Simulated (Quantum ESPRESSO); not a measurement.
# MnPd: energy against a fixed spin moment

Aim: the energy of MnPd as a function of the total spin moment of its primitive cell.

Calculated with Quantum ESPRESSO 7.5; LDA; plane waves with GBRV 1.5 LDA potentials, no spin-orbit coupling.

### 1. The starting structure

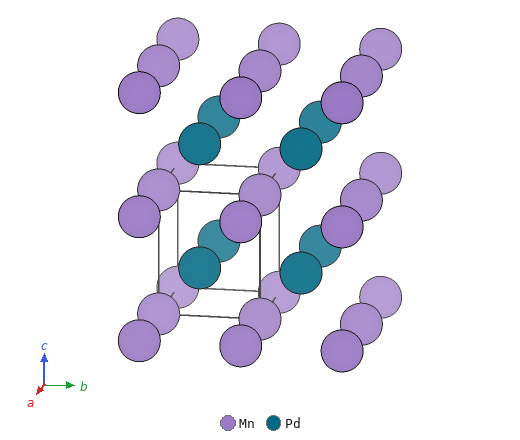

The cell as given, slightly off an axis (manganese light purple, palladium blue). 2×2×2 cells are drawn. Some periodic images of atoms are drawn too.

Coordinates:

```cif
data_structure
_symmetry_space_group_name_H-M 'P 1'
_symmetry_Int_Tables_number 1
_cell_length_a 2.8770
_cell_length_b 2.8770
_cell_length_c 3.5850
_cell_angle_alpha 90.000
_cell_angle_beta 90.000
_cell_angle_gamma 90.000
_cell_volume 29.67
loop_
_atom_site_label
_atom_site_type_symbol
_atom_site_fract_x
_atom_site_fract_y
_atom_site_fract_z
_atom_site_occupancy
Mn1 Mn 0.00000 0.00000 0.00000 1
Pd2 Pd 0.50000 0.50000 0.50000 1
```

The cell comes from the Crystallography Open Database.

### 2. No moment imposed

The input, pw.in:

```
&CONTROL
  calculation = 'scf'
  prefix = 'pwscf'
  outdir = './tmp'
  pseudo_dir = './pseudo'
  disk_io = 'nowf'
/
&SYSTEM
  ibrav = 0
  celldm(1) = 8
  nat = 2
  ntyp = 2
  ecutwfc = 40
  ecutrho = 280
  nbnd = 24
  occupations = 'smearing'
  smearing = 'fd'
  degauss = 0.00999582
  nspin = 2
  starting_magnetization(1) = 0.2333
  starting_magnetization(2) = 0
/
&ELECTRONS
  conv_thr = 4d-09
  electron_maxstep = 150
  mixing_beta = 0.3
/
ATOMIC_SPECIES
Mn     54.9380 mn_lda_v1.5.uspp.F.UPF
Pd    106.4200 pd_lda_v1.4.uspp.F.UPF
CELL_PARAMETERS alat
   0.6795927575685    0.0000000000000    0.0000000000000
   0.0000000000000    0.6795927575685    0.0000000000000
   0.0000000000000    0.0000000000000    0.8468335195979
ATOMIC_POSITIONS crystal
Mn      0.0000000000    0.0000000000    0.0000000000
Pd      0.5000000000    0.5000000000    0.5000000000
K_POINTS automatic
10 10 10 0 0 0
```

The run is started by

```console
$ OMP_NUM_THREADS=1 mpirun -n 2 pw.x -nk 2 -in pw.in > pw.out
```

The program printed:

```text
Program PWSCF v.7.5 starts

     Message from routine setup:
     using ibrav=0 with symmetry is DISCOURAGED, use correct ibrav instead

     K-points division:     npool     =       2
     Subspace diagonalization in iterative solution of the eigenvalue problem:

     G-vector sticks info
     --------------------
     sticks:   dense  smooth     PW     G-vecs:    dense   smooth      PW
     Sum         665     373    121                15821     6855    1263

     Using Slab Decomposition

     bravais-lattice index     =            0
     lattice parameter (alat)  =       8.0000  a.u.
     unit-cell volume          =     200.2468 (a.u.)^3
     number of atoms/cell      =            2
     number of atomic types    =            2
     number of electrons       =        31.00
     number of Kohn-Sham states=           24
     kinetic-energy cutoff     =      40.0000  Ry
     charge density cutoff     =     280.0000  Ry
     scf convergence threshold =      4.0E-09
     mixing beta               =       0.3000
     number of iterations used =            8  plain     mixing
     Exchange-correlation=  SLA  PZ   NOGX NOGC
                           (   1   1   0   0   0   0   0)

     celldm(1)=   8.000000  celldm(2)=   0.000000  celldm(3)=   0.000000
     celldm(4)=   0.000000  celldm(5)=   0.000000  celldm(6)=   0.000000

     crystal axes: (cart. coord. in units of alat)
               a(1) = (   0.679593   0.000000   0.000000 )
               a(2) = (   0.000000   0.679593   0.000000 )
               a(3) = (   0.000000   0.000000   0.846834 )

     reciprocal axes: (cart. coord. in units 2 pi/alat)
               b(1) = (  1.471469  0.000000  0.000000 )
               b(2) = (  0.000000  1.471469  0.000000 )
               b(3) = (  0.000000  0.000000  1.180870 )

     PseudoPot. # 1 for Mn read from file:
     mn_lda_v1.5.uspp.F.UPF
     Pseudo is Ultrasoft + core correction, Zval = 15.0
     Generated by new atomic code, or converted to UPF format
     Using radial grid of  859 points,  6 beta functions with:
                l(1) =   0
                l(2) =   0
                l(3) =   1
                l(4) =   1
                l(5) =   2
                l(6) =   2
     Q(r) pseudized with  8 coefficients,  rinner =    0.950   0.950   0.950
                                                       0.950   0.950

     PseudoPot. # 2 for Pd read from file:
     pd_lda_v1.4.uspp.F.UPF
     Pseudo is Ultrasoft + core correction, Zval = 16.0
     Generated by new atomic code, or converted to UPF format
     Using radial grid of  887 points,  6 beta functions with:
                l(1) =   0
                l(2) =   0
                l(3) =   1
                l(4) =   1
                l(5) =   2
                l(6) =   2
     Q(r) pseudized with  8 coefficients,  rinner =    1.130   1.130   1.130
                                                       1.130   1.130

     atomic species   valence    mass     pseudopotential
     Mn               15.00    54.93800     Mn( 1.00)
     Pd               16.00   106.42000     Pd( 1.00)

     Starting magnetic structure
     atomic species   magnetization
     Mn              0.233
     Pd              0.000

     16 Sym. Ops., with inversion, found

   Cartesian axes

     site n.     atom                  positions (alat units)
         1        Mn     tau(   1) = (   0.0000000   0.0000000   0.0000000  )
         2        Pd     tau(   2) = (   0.3397964   0.3397964   0.4234168  )

     number of k points=   126  Fermi-Dirac smearing, width (Ry)=  0.0100

     Number of k-points >= 100: set verbosity='high' to print them.

     Dense  grid:    15821 G-vectors     FFT dimensions: (  30,  30,  40)

     Smooth grid:     6855 G-vectors     FFT dimensions: (  24,  24,  27)

     Check: negative core charge=   -0.000035
     Generating pointlists ...
     new r_m :   0.2642 (alat units)  2.1136 (a.u.) for type    1
     new r_m :   0.2642 (alat units)  2.1136 (a.u.) for type    2

     Initial potential from superposition of free atoms

     starting charge      29.9999, renormalised to      31.0000

     negative rho (up, down):  3.901E-02 3.908E-02
     Starting wfcs are   25 randomized atomic wfcs

     Self-consistent Calculation

     iteration #  1     ecut=    40.00 Ry     beta= 0.30
     Davidson diagonalization with overlap
     ethr =  1.00E-02,  avg # of iterations =  4.2

     negative rho (up, down):  3.856E-02 3.863E-02

     total energy              =    -408.90731937 Ry
     estimated scf accuracy    <       4.25812801 Ry

     total magnetization       =     2.43 Bohr mag/cell
     absolute magnetization    =     2.56 Bohr mag/cell

     iteration #  2     ecut=    40.00 Ry     beta= 0.30
     Davidson diagonalization with overlap
     ethr =  1.00E-02,  avg # of iterations =  2.0

     negative rho (up, down):  3.914E-02 3.919E-02

     total energy              =    -409.43838189 Ry
     estimated scf accuracy    <       3.98931840 Ry

     total magnetization       =     2.38 Bohr mag/cell
     absolute magnetization    =     2.42 Bohr mag/cell

     iteration #  3     ecut=    40.00 Ry     beta= 0.30
     Davidson diagonalization with overlap
     ethr =  1.00E-02,  avg # of iterations =  1.3

     negative rho (up, down):  3.930E-02 3.919E-02

     total energy              =    -409.94603787 Ry
     estimated scf accuracy    <       0.16124371 Ry

     total magnetization       =     3.84 Bohr mag/cell
     absolute magnetization    =     3.86 Bohr mag/cell

     [... further iterations left out ...]

     iteration # 10     ecut=    40.00 Ry     beta= 0.30
     Davidson diagonalization with overlap
     ethr =  1.06E-07,  avg # of iterations =  1.3

     negative rho (up, down):  3.999E-02 3.941E-02

     total energy              =    -409.97792332 Ry
     estimated scf accuracy    <       0.00000473 Ry

     total magnetization       =     4.27 Bohr mag/cell
     absolute magnetization    =     4.31 Bohr mag/cell

     iteration # 11     ecut=    40.00 Ry     beta= 0.30
     Davidson diagonalization with overlap
     ethr =  1.52E-08,  avg # of iterations =  1.2

     negative rho (up, down):  3.999E-02 3.942E-02

     total energy              =    -409.97792411 Ry
     estimated scf accuracy    <       0.00000068 Ry

     total magnetization       =     4.27 Bohr mag/cell
     absolute magnetization    =     4.31 Bohr mag/cell

     iteration # 12     ecut=    40.00 Ry     beta= 0.30
     Davidson diagonalization with overlap
     ethr =  2.20E-09,  avg # of iterations =  1.6

     negative rho (up, down):  3.999E-02 3.942E-02

     total energy              =    -409.97792429 Ry
     estimated scf accuracy    <       0.00000002 Ry

     total magnetization       =     4.27 Bohr mag/cell
     absolute magnetization    =     4.31 Bohr mag/cell

     iteration # 13     ecut=    40.00 Ry     beta= 0.30
     Davidson diagonalization with overlap
     ethr =  5.74E-11,  avg # of iterations =  1.9

     negative rho (up, down):  3.999E-02 3.942E-02

     Magnetic moment per site  (integrated on atomic sphere of radius R)
     atom   1 (R=0.264)  charge= 13.5630  magn=  3.7652
     atom   2 (R=0.264)  charge= 14.3770  magn=  0.3617

     End of self-consistent calculation

     Number of k-points >= 100: set verbosity='high' to print the bands.

     the Fermi energy is    16.4292 ev

!    total energy              =    -409.97792429 Ry
     estimated scf accuracy    <          2.1E-09 Ry
     smearing contrib. (-TS)   =      -0.00566045 Ry
     internal energy E=F+TS    =    -409.97226385 Ry

     The total energy is F=E-TS. E is the sum of the following terms:
     one-electron contribution =    -146.52702935 Ry
     hartree contribution      =      92.99763043 Ry
     xc contribution           =     -57.43047982 Ry
     ewald contribution        =    -299.01238511 Ry

     total magnetization       =     4.27 Bohr mag/cell
     absolute magnetization    =     4.31 Bohr mag/cell

     convergence has been achieved in  13 iterations

=------------------------------------------------------------------------------=
   JOB DONE.
=------------------------------------------------------------------------------=
```

Run time: 50 s. Hardware: 2 MPI ranks of Intel Xeon Platinum 8259CL at 2.50GHz (Skylake/Cascade Lake), shared host; peak memory 0.26 GiB.

Spin moment in the atom's sphere by atom:

```tsv
atom	spin moment in the atom's sphere (μB)
Mn1	3.77
Pd2	0.36
```

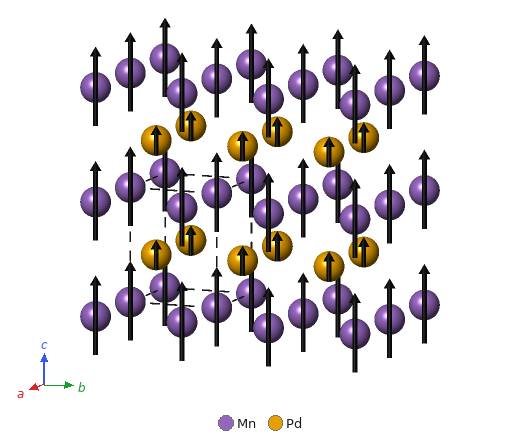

Spin moment in the atom's sphere as arrows, the longest 3.77 μB. Up and down stand for the sign. Arrows give size and sign along the axis of quantisation, drawn up and down the page. Each arrow also spans its atom, so small moments look longer than they are. 2×3×2 cells are drawn. Some periodic images of atoms are drawn too.

Read from the output:

| Quantity | Value |
| --- | --- |
| smearing term TS | 0.07701 eV |
| magnetization | 4.267 μB |
| absolute magnetization | 4.31 μB |
| final state | ferromagnetic |

### 3. Moment fixed at 0 μB

The two spin channels are filled to separate Fermi energies, so that the total moment meets the target. Half of the up one less the down one is the slope dE/dM.

pw.in: that of step 2 with these lines changed.

```diff
@@ -14,3 +14,3 @@
   ecutrho = 280
-  nbnd = 24
+  nbnd = 26
   occupations = 'smearing'
@@ -19,4 +19,5 @@
   nspin = 2
-  starting_magnetization(1) = 0.2333
+  starting_magnetization(1) = 0.0117
   starting_magnetization(2) = 0
+  tot_magnetization = 0
 /
```

The program printed:

```text
     [... lines left out ...]
Program PWSCF v.7.5 starts
     [... lines left out ...]
     number of atoms/cell      =            2
     [... lines left out ...]
     number of electrons       =        31.00 (up:  15.50, down:  15.50)
     number of Kohn-Sham states=           26
     kinetic-energy cutoff     =      40.0000  Ry
     charge density cutoff     =     280.0000  Ry
     scf convergence threshold =      4.0E-09
     [... lines left out ...]
     16 Sym. Ops., with inversion, found
     [... lines left out ...]
     number of k points=   126  Fermi-Dirac smearing, width (Ry)=  0.0100
     [... lines left out ...]
     iteration # 15     ecut=    40.00 Ry     beta= 0.30
     [... lines left out ...]
     Magnetic moment per site  (integrated on atomic sphere of radius R)
     atom   1 (R=0.264)  charge= 13.5889  magn=  0.0000
     atom   2 (R=0.264)  charge= 14.3138  magn= -0.0000
     [... lines left out ...]
     the spin up/dw Fermi energies are    16.0577   16.0577 ev
!    total energy              =    -409.91076111 Ry
     estimated scf accuracy    <          4.5E-10 Ry
     smearing contrib. (-TS)   =      -0.02292303 Ry
     [... lines left out ...]
     total magnetization       =    -0.00 Bohr mag/cell
     absolute magnetization    =     0.00 Bohr mag/cell
     convergence has been achieved in  15 iterations
```

The job ended after 65 s (2 MPI ranks; peak memory 0.26 GiB; 2.2 min of CPU time).

Numbers from this step:

```
magnetization                                 : 0 μB
absolute magnetization                        : 0 μB
half the difference of the two Fermi energies : 0 meV
largest moment                                : 0 μB
```

### 4. Moment fixed at 0.576 μB

pw.in: that of step 3 with these lines changed.

```diff
@@ -19,5 +19,5 @@
   nspin = 2
-  starting_magnetization(1) = 0.0117
+  starting_magnetization(1) = 0.0384
   starting_magnetization(2) = 0
-  tot_magnetization = 0
+  tot_magnetization = 0.576
 /
```

The program printed:

```text
     [... lines left out ...]
Program PWSCF v.7.5 starts
     [... lines left out ...]
     number of atoms/cell      =            2
     [... lines left out ...]
     number of electrons       =        31.00 (up:  15.79, down:  15.21)
     number of Kohn-Sham states=           26
     kinetic-energy cutoff     =      40.0000  Ry
     charge density cutoff     =     280.0000  Ry
     scf convergence threshold =      4.0E-09
     [... lines left out ...]
     16 Sym. Ops., with inversion, found
     [... lines left out ...]
     number of k points=   126  Fermi-Dirac smearing, width (Ry)=  0.0100
     [... lines left out ...]
     iteration # 15     ecut=    40.00 Ry     beta= 0.30
     [... lines left out ...]
     Magnetic moment per site  (integrated on atomic sphere of radius R)
     atom   1 (R=0.264)  charge= 13.5882  magn=  0.6164
     atom   2 (R=0.264)  charge= 14.3147  magn= -0.0347
     [... lines left out ...]
     the spin up/dw Fermi energies are    15.9438   16.1862 ev
!    total energy              =    -409.91340781 Ry
     estimated scf accuracy    <          5.6E-10 Ry
     smearing contrib. (-TS)   =      -0.02187136 Ry
     [... lines left out ...]
     total magnetization       =     0.58 Bohr mag/cell
     absolute magnetization    =     0.68 Bohr mag/cell
     convergence has been achieved in  15 iterations
```

Elapsed: 59 s, on 2 MPI ranks; peak memory 0.26 GiB.

Spin moment in the atom's sphere by atom:

```tsv
atom	spin moment in the atom's sphere (μB)
Mn1	0.616
Pd2	-0.035
```

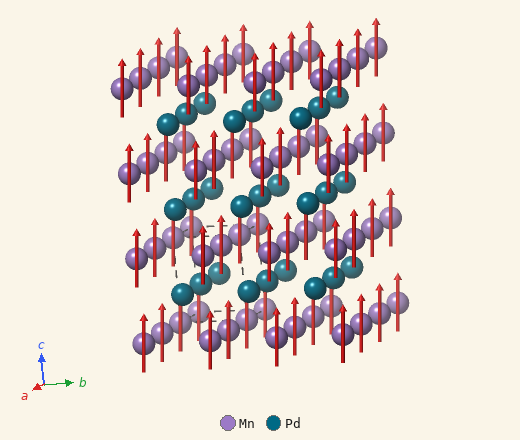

Spin moment in the atom's sphere as arrows, the longest 0.616 μB. Up and down stand for the sign. Arrows give size and sign along the axis of quantisation, drawn up and down the page. 3×3×3 cells are drawn. Some periodic images of atoms are drawn too.

This step gave:

* magnetization: 0.576 μB
* absolute magnetization: 0.683 μB
* half the difference of the two Fermi energies: -121.2 meV

### 5. Moment fixed at 1.152 μB

pw.in: that of step 4 with these lines changed.

```diff
@@ -19,5 +19,5 @@
   nspin = 2
-  starting_magnetization(1) = 0.0384
+  starting_magnetization(1) = 0.0768
   starting_magnetization(2) = 0
-  tot_magnetization = 0.576
+  tot_magnetization = 1.152
 /
```

The program printed:

```text
     [... lines left out ...]
Program PWSCF v.7.5 starts
     [... lines left out ...]
     number of atoms/cell      =            2
     [... lines left out ...]
     number of electrons       =        31.00 (up:  16.08, down:  14.92)
     number of Kohn-Sham states=           26
     kinetic-energy cutoff     =      40.0000  Ry
     charge density cutoff     =     280.0000  Ry
     scf convergence threshold =      4.0E-09
     [... lines left out ...]
     16 Sym. Ops., with inversion, found
     [... lines left out ...]
     number of k points=   126  Fermi-Dirac smearing, width (Ry)=  0.0100
     [... lines left out ...]
     iteration # 14     ecut=    40.00 Ry     beta= 0.30
     [... lines left out ...]
     Magnetic moment per site  (integrated on atomic sphere of radius R)
     atom   1 (R=0.264)  charge= 13.5865  magn=  1.2009
     atom   2 (R=0.264)  charge= 14.3177  magn= -0.0416
     [... lines left out ...]
     the spin up/dw Fermi energies are    15.8752   16.2901 ev
!    total energy              =    -409.92051282 Ry
     estimated scf accuracy    <          2.2E-09 Ry
     smearing contrib. (-TS)   =      -0.01986421 Ry
     [... lines left out ...]
     total magnetization       =     1.15 Bohr mag/cell
     absolute magnetization    =     1.31 Bohr mag/cell
     convergence has been achieved in  14 iterations
```

Elapsed: 53 s, on 2 MPI ranks; peak memory 0.26 GiB; 1.8 min of CPU time.

Read from the output:

```yaml
magnetization: 1.152 μB
absolute_magnetization: 1.313 μB
half_the_difference_of_the_two_fermi_energies: -207.4 meV
largest_moment: 1.201 μB
```

### 6. An input with a fault

As a test, an input with a fault in it is run.

The input, pw.in:

```
&CONTROL
  calculation = 'scf'
  prefix = 'pwscf'
  outdir = './tmp'
  pseudo_dir = './pseudo'
  disk_io = 'nowf'
/
&SYSTEM
  ibrav = 0
  nat = 2
  ntyp = 2
  ecutwfc = 40
  ecutrho = 280
  nbnd = 24
  occupations = 'smearing'
  smearing = 'fd'
  degauss = 0.00999582
  nspin = 2
  starting_magnetization(1) = 0.2333
  starting_magnetization(2) = 0
/
&ELECTRONS
  conv_thr = 4d-09
  electron_maxstep = 100
  mixing_beta = 0.003
  mixing_ndim = 1
/
ATOMIC_SPECIES
Mn     54.9380 mn_lda_v1.5.uspp.F.UPF
Pd    106.4200 pd_lda_v1.4.uspp.F.UPF
CELL_PARAMETERS angstrom
   2.8770000000    0.0000000000    0.0000000000
   0.0000000000    2.8770000000    0.0000000000
   0.0000000000    0.0000000000    3.5850000000
ATOMIC_POSITIONS crystal
Mn      0.0000000000    0.0000000000    0.0000000000
Pd      0.5000000000    0.5000000000    0.5000000000
K_POINTS automatic
10 10 10 0 0 0
```

The program printed:

```text
     [... lines left out ...]
Program PWSCF v.7.5 starts
     [... lines left out ...]
     number of atoms/cell      =            2
     [... lines left out ...]
     number of electrons       =        31.00
     number of Kohn-Sham states=           24
     kinetic-energy cutoff     =      40.0000  Ry
     charge density cutoff     =     280.0000  Ry
     scf convergence threshold =      4.0E-09
     [... lines left out ...]
     16 Sym. Ops., with inversion, found
     [... lines left out ...]
     number of k points=   126  Fermi-Dirac smearing, width (Ry)=  0.0100
     [... lines left out ...]
     iteration # 61     ecut=    40.00 Ry     beta= 0.00
     [... lines left out ...]
[key lines of the parts left out:]
total energy              =    -409.98371685 Ry
total magnetization       =     4.29 Bohr mag/cell
```

Run time: 4 min. Hardware: 2 MPI ranks; peak memory 0.25 GiB.

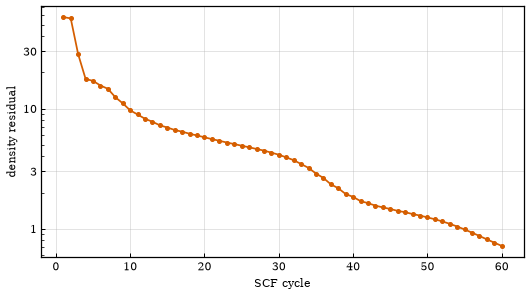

Residual by cycle in this run.

The run was cut off at its time limit.

After 60 cycles the residual stands at 0.72.

The fault put into the input: mixing far too weak.

### 7. All moments

The runs not shown differ in the target, the start and the number of states alone. The point at 4.27 μB is the free run, entered with slope zero.

The energy over the lowest by total spin moment:

```tsv
total spin moment (μB a cell)	energy over the lowest (meV a cell)
0.00	914
0.58	878
1.15	781
1.73	646
2.30	490
2.88	321
3.46	151
4.03	19.7
4.27	0
4.61	61.2
5.18	447
5.76	1248
```

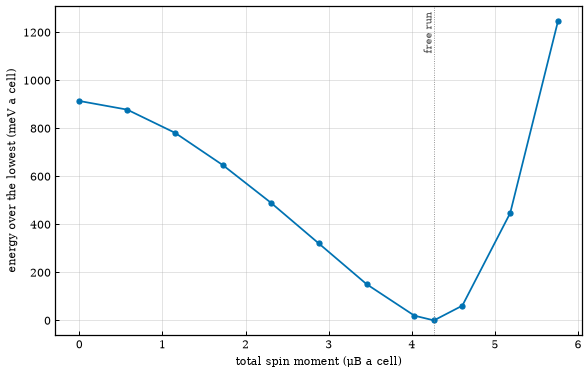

Energy over the lowest against total spin moment.

Table of dE/dM by total spin moment:

```tsv
total spin moment (μB a cell)	dE/dM (meV/μB)
0.00	-0.0163
0.58	-121
1.15	-207
1.73	-256
2.30	-284
2.88	-301
3.46	-279
4.03	-148
4.27	0
4.61	354
5.18	1020
5.76	1720
```

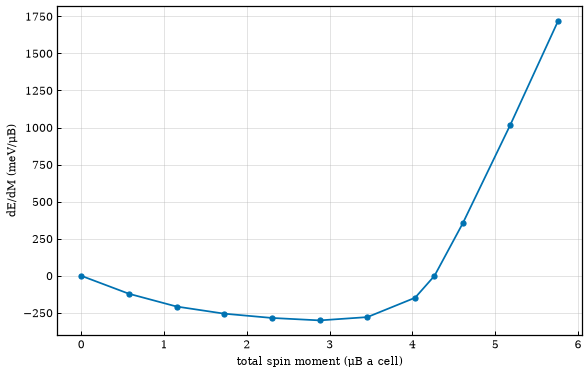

dE/dM, plotted against total spin moment.

Largest site moment against total spin moment:

```tsv
total spin moment (μB a cell)	largest site moment (μB)
0.00	9.1e-6
0.58	0.616
1.15	1.20
1.73	1.75
2.30	2.26
2.88	2.76
3.46	3.22
4.03	3.62
4.27	3.77
4.61	3.95
5.18	4.18
5.76	4.36
```

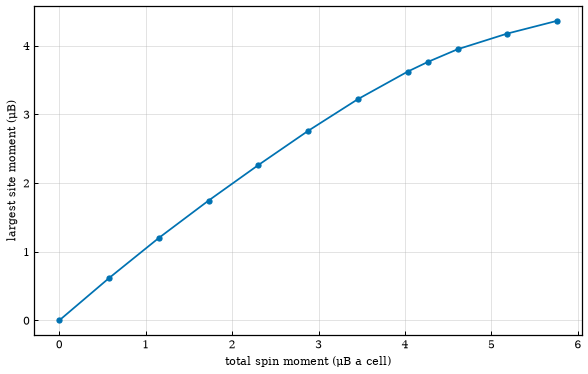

Largest site moment, plotted against total spin moment.

### 8. Summary of results

```
moment of the free run                              : 4.27 μB a cell
energy at zero total moment                         : 914 meV a cell over the lowest
ΔE/ΔM² from the lowest point to 4.61 and to 4.03 μB : 525 and 357 meV/μB²
```

What this shows: At zero total moment the site moments vanish, so the 914 meV a cell is the energy of forming them. The points show one minimum alone. The cell holds one seeded atom, so opposed orders, which may lie lower, cannot form in it. Energies are free energies at an electronic temperature of 1580 K, which lowers moments and differences where the moments are itinerant.

[Logs and program files are shortened in this print: banners, set-up blocks, solver, clock and traceback lines can be left out without a mark of their own.]

[Logs are printed without paths, hosts, clocks, repeated set-up lines and the standing remarks that a program may print on its own settings, such as how far it seeks lower states.]

[Hosts, paths, dates, database ids (printed as entryN), source tags and the programs' standing remarks are cut or masked in the printed files.]

[Where a cell is said to come from a database of computed structures, the database is the Materials Project.]
